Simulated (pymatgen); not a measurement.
# CaCd₂P₂ seen with X-rays and with neutrons

CaCd₂P₂ (space group P3̄m1, No. 164), a = 4.277 Å and c = 7.031 Å. The two patterns below are simulations from the same structure, for Co Kα₁ radiation (1.7890 Å) and neutrons of 2.0775 Å (without magnetic scattering). The axis Q = 4π sin θ/λ doesn’t depend on the wavelength, so lines of the same planes stand at the same place.

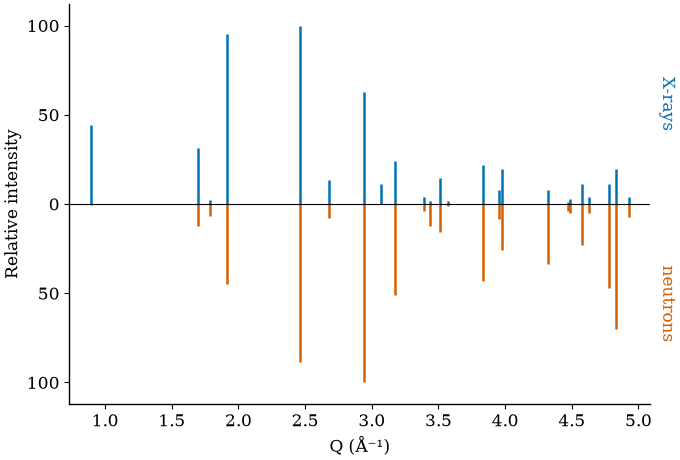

In the range that both cover, (012) (d = 2.550 Å) is the strongest line with X-rays and (110) (d = 2.139 Å) with neutrons. (122) goes from 20 % with X-rays to 70 % with neutrons. (101) goes from 95 % with X-rays to 45 % with neutrons. X-rays scatter from electrons, so Cd with 48 of them outweighs P with 15, and the atoms' scattering falls off towards high Q. Neutrons scatter from nuclei, without such a fall-off, and with scattering lengths that have nothing to do with the number of electrons: 4.9 fm for Cd, 4.7 fm for Ca and 5.1 fm for P. The X-ray pattern was computed with B factors of 0.8 to 1.2 Å², the neutron pattern with the atoms at rest. Both patterns are scaled to their strongest line in the range shown; lines under about 0.5 % are missing.

Measured cost of the runs behind these results (pymatgen, CaCd2P2), all on 1 thread of Arm Neoverse V2, shared host:

| run | wall time |
| --- | --- |
| X-ray powder pattern | 1.2 s |
| neutron powder pattern | 1.3 s |
